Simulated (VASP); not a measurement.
# HfO2 (Fm-3m) under a change of volume, part 3 of 3

Wanted: the response of HfO2 to a change of volume, as a table, with a fit that predicts a row left out.

VASP 6.6.1, plane waves and PAW; the level of theory is named at each step.

So far. Step 5 (Gap at another level, r2SCAN): The run ends at a pressure of -13.06 GPa.

## (7) Gap at another level, HSE06

The gap is read on the mesh at a level that opens it further.

Level: HSE06; plane waves and PAW (Hf_sv_GW, O).

File INCAR:

```
SYSTEM = HfO2
PREC = Accurate
ENCUT = 600
EDIFF = 1E-05
NELM = 100
ISMEAR = 0
SIGMA = 0.02
LREAL = .FALSE.
ALGO = Normal
LHFCALC = .TRUE.
AEXX = 0.25
GGA = PE
HFSCREEN = 0.2
LASPH = .TRUE.
NBANDS = 16
PRECFOCK = Fast
LWAVE = .FALSE.
LCHARG = .FALSE.
KPAR = 4
```

File POSCAR:

```
HfO2
1.0
    0.0000000000      2.5680448498      2.5680448498
    2.5680448498      0.0000000000      2.5680448498
    2.5680448498      2.5680448498      0.0000000000
Hf O
1 2
Direct
    0.0000000000      0.0000000000      0.0000000000
    0.2500000000      0.2500000000      0.2500000000
    0.7500000000      0.7500000000      0.7500000000
```

File KPOINTS:

```
Automatic mesh
0
Gamma
5 5 5
0 0 0
```

The projector-augmented-wave data sets are Hf_sv_GW and O (PBE family, release 64).

On the command line:

```console
$ mpirun -np 4 vasp_std
```

Output:

```text
[banner, memory and clock lines left out]
running    4 mpi-ranks, on    1 nodes
[...]
LDA part: xc-table for (Slater+PW92), standard interpolation
 found WAVECAR, reading the header
 POSCAR, INCAR and KPOINTS ok, starting setup
[...]
reading WAVECAR
 the WAVECAR file was read successfully
 initial charge from wavefunction
 entering main loop
       N       E                     dE             d eps       ncg     rms          rms(c)
DAV:   1    -0.390323689592E+02   -0.39032E+02   -0.24494E+00   320   0.114E+01    0.694E+01
DAV:   2    -0.389959417953E+02    0.36427E-01   -0.11469E-01   336   0.303E+00    0.474E+01
DAV:   3    -0.389921553513E+02    0.37864E-02   -0.66401E-02   336   0.163E+00    0.344E+01
DAV:   4    -0.389922560565E+02   -0.10071E-03   -0.32493E-03   392   0.509E-01    0.240E+01
DAV:   5    -0.389918156367E+02    0.44042E-03   -0.16082E-03   360   0.336E-01    0.152E+01
DAV:   6    -0.389918215442E+02   -0.59075E-05   -0.17511E-04   384   0.125E-01    0.962E+00
DAV:   7    -0.389918091179E+02    0.12426E-04   -0.35069E-05   360   0.476E-02    0.621E+00
DAV:   8    -0.389918122516E+02   -0.31337E-05   -0.16624E-05   344   0.307E-02
   1 F= -.38991812E+02 E0= -.38991812E+02  d E =-.364619E-11
```

Elapsed: 5 min, on 4 MPI ranks of AMD EPYC 7R43, shared host; peak memory 0.94 GiB.

OUTCAR, selected parts (step 7):

```text
 POSITION                                       TOTAL-FORCE (eV/Angst)
 -----------------------------------------------------------------------------------
      0.00000      0.00000      0.00000         0.000000     -0.000000      0.000000
      1.28402      1.28402      1.28402         0.000000      0.000000      0.000000
      3.85207      3.85207      3.85207        -0.000000     -0.000000     -0.000000
 -----------------------------------------------------------------------------------
    total drift:                               -0.000011      0.000007      0.000005

  FREE ENERGIE OF THE ION-ELECTRON SYSTEM (eV)
  ---------------------------------------------------
  free  energy   TOTEN  =       -38.9918122516 eV

  energy  without entropy=      -38.9918122516  energy(sigma->0) =      -38.99181225

[... 1 part as in an earlier step ...]

[... 2 further parts left out ...]
[key lines of the parts left out:]
E-fermi :   5.3706
```

Numbers from this step:

```
energy(sigma→0) of the program : -38.9918 eV
```

## (8) The whole series

Hybrid runs start from orbitals of a short PBEsol run, not shown.

The other members went through these steps as far as the tables show, with the same cutoff and, step by step, the same mesh; 38 runs are not shown. The session took 6.5 core hours (wall time by ranks) on a shared machine.

The dielectric columns come from linear-response runs at PBEsol on a mesh of 8×8×8, run where the gap exceeds a picked 1.2 eV.

| volume over the relaxed volume | volume (Å³/atom) | pressure (GPa) | energy above the unstrained row (meV/atom) | gap on the mesh, PBEsol (eV) | ε∞ (mean) | static ε (mean) | largest Born charge, mean of the diagonal (e) | lowest optical mode (cm⁻¹) | highest mode without LO–TO splitting (cm⁻¹) |
| --- | --- | --- | --- | --- | --- | --- | --- | --- | --- |
| 0.940 | 10.012 | 19.410 | 38.653 | 3.847 | 5.292 | 24.886 | 5.593 | 310.666 | 644.092 |
| 0.960 | 10.225 | 12.257 | 17.047 | 3.796 | 5.297 | 27.320 | 5.580 | 289.319 | 624.044 |
| 0.980 | 10.438 | 5.830 | 4.476 | 3.747 | 5.305 | 30.329 | 5.569 | 267.796 | 604.276 |
| 1 | 10.652 | 0.053 | 0.000 | 3.697 | 5.316 | 34.072 | 5.560 | 246.552 | 585.635 |
| 1.020 | 10.864 | -5.144 | 2.839 | 3.649 | 5.329 | 39.112 | 5.551 | 225.405 | 568.188 |
| 1.040 | 11.078 | -9.813 | 12.253 | 3.601 | 5.345 | 45.666 | 5.544 | 203.935 | 551.171 |
| 1.060 | 11.291 | -14.015 | 27.559 | 3.553 | 5.364 | 54.928 | 5.538 | 181.491 | 534.538 |

A cubic of the pressure in ln(V/V₀) through all rows has the slope −B at V₀: B = 274 GPa, and its curvature gives B′ = 4.3.

Gaps at r2SCAN, read on its mesh alone:

| volume over the relaxed volume | gap (eV) |
| --- | --- |
| 0.940 | 4.508 |
| 0.960 | 4.450 |
| 0.980 | 4.391 |
| 1 | 4.334 |
| 1.020 | 4.277 |
| 1.040 | 4.221 |
| 1.060 | 4.165 |

Gaps at TB-mBJ, read on its mesh alone:

| volume over the relaxed volume | gap (eV) |
| --- | --- |
| 0.940 | 5.996 |
| 0.960 | 5.941 |
| 0.980 | 5.883 |
| 1 | 5.825 |
| 1.020 | 5.768 |
| 1.040 | 5.709 |
| 1.060 | 5.651 |

Gaps at HSE06, read on its mesh alone, with one row partly withheld:

| volume over the relaxed volume | gap (eV) |
| --- | --- |
| 0.940 | 5.961 |
| 0.960 | 5.903 |
| 0.980 | 5.845 |
| 1 | 5.786 |
| 1.020 | ? |
| 1.040 | 5.665 |
| 1.060 | 5.593 |

## (9) Fit and prediction

The quantity to fit is the gap at HSE06: 5.961, 5.903, 5.845, 5.786, 5.665, 5.593 eV in the rows shown.

A least-squares parabola through the 6 rows shown, with u the logarithm of the volume ratio: E = − 4.094 u² − 3.048 u + 5.787 (eV), r.m.s. residual 0.0021 eV.

At u = 0.01980 this predicts 5.7247 eV.

## (10) Checking the prediction

The calculation gives 5.7275 eV, so the prediction is 0.0028 eV too low, within twice the residual of the fit.

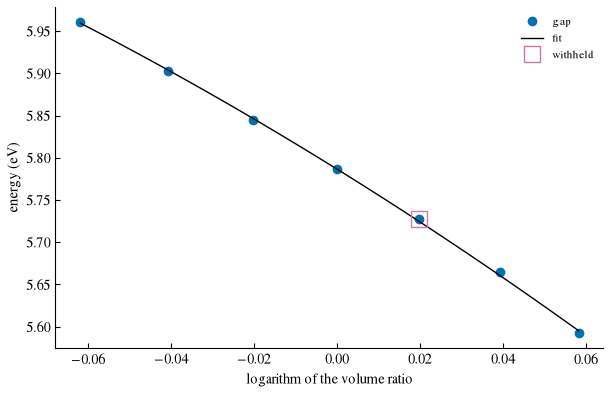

The rows, the fit and the withheld row.

## (11) What came out

| Property | Result |
| --- | --- |
| bulk modulus | 274 GPa |
| gap of the unstrained cell, r2SCAN | 4.33 eV |
| gap of the unstrained cell, TB-mBJ | 5.83 eV |
| gap of the unstrained cell, HSE06 | 5.79 eV, about 0.3 eV too wide by its mesh |
| dE/d ln V of the gap, HSE06 | -3.05 eV |
| error of the predicted row | -2.8 meV |

**Reading.** The slope of the energy gives 0.51 GPa at the relaxed volume where the pressure column has 0.05 GPa, a mark of the finite basis. The electronic dielectric constant goes from 5.29 at 0.94 to 5.36 at 1.06 of the relaxed volume; d ln / d ln V = 0.11. The static dielectric constant goes from 24.9 at 0.94 to 54.9 at 1.06 of the relaxed volume; d ln / d ln V = 6.51. The highest mode without LO–TO splitting (cm⁻¹) goes from 644 at 0.94 to 535 at 1.06 of the relaxed volume; d ln / d ln V = -1.55; the highest mode need not be the same one at all volumes. The HSE06 mesh misses a band edge: at PBEsol it gives a gap 0.32 eV over that of the finer mesh, so the HSE06 gaps are likely too wide by about as much. The small cell hides instabilities at the zone boundary, such as that of this cubic phase. r2SCAN opens gaps somewhat over GGA but leaves them below measured values as a rule. TB-mBJ is a potential fitted for gaps; it has no energy functional, so its total energies and forces mean nothing, and its bands tend to come out too narrow. HSE06 ran on a coarser mesh than the semilocal levels. Temperature, zero-point motion and excitons are left out.

[Lines on the potential files, build, host, timing and source positions are cut from VASP's logs without a mark.]

[Logs are printed without paths, hosts, clocks, repeated set-up lines and the standing remarks that a program may print on its own settings, such as how far it seeks lower states.]

[Hosts, paths, dates, database ids (printed as entryN), source tags and the programs' standing remarks are cut or masked in the printed files.]

[In band tables of VASP the shares of atoms and orbitals are scaled to a sum of 1 inside the atoms' spheres.]
